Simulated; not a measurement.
# ε₂ of Ga₂O₃ by PBE, r²SCAN and LDA

Ga₂O₃, monoclinic, space group C2/m (No. 12); a = 12.214 Å, b = 3.037 Å, c = 5.798 Å and β = 103.8°. The same cell was run with PBE, r²SCAN and LDA on 8 × 8 × 4 k-points, from independent transitions between the bands. The plot shows ε₂ for a field along z.

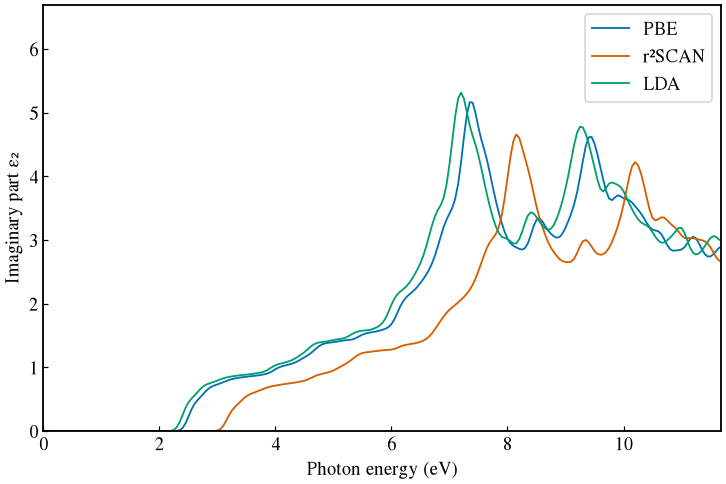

| functional | smallest vertical gap (eV) | ε∞, field along z | one peak of ε₂ (eV) |
| --- | --- | --- | --- |
| PBE | 2.46 | 4.16 | 7.4 |
| r²SCAN | 3.12 | 3.74 | 8.2 |
| LDA | 2.35 | 4.29 | 7.2 |

r²SCAN opens the widest vertical gap, 3.12 eV, 0.77 eV more than LDA, and has the lowest ε∞. Moved up by 0.95 eV, the curve of LDA stays within 13 % of the tallest peak from that of r²SCAN. Small bumps can be left over from the k-mesh. The attraction between electron and hole is left out; it would move strength to lower energies. Local fields are left out. All of these functionals as a rule give too small a gap.

Values given without a source come from calculations.

Run times and hardware (SCF and optical response, Ga2O3, 10 atoms, k-mesh 8×8×4, dense mesh 8×8×4), all on 4 threads of Intel Xeon Platinum 8259CL at 2.50GHz (Skylake/Cascade Lake), shared host:

| level | cutoff | wall time |
| --- | --- | --- |
| PBE | 420 eV | 1.7 min |
| LDA | 420 eV | 1.7 min |
| r2SCAN | 500 eV | 2.7 min |
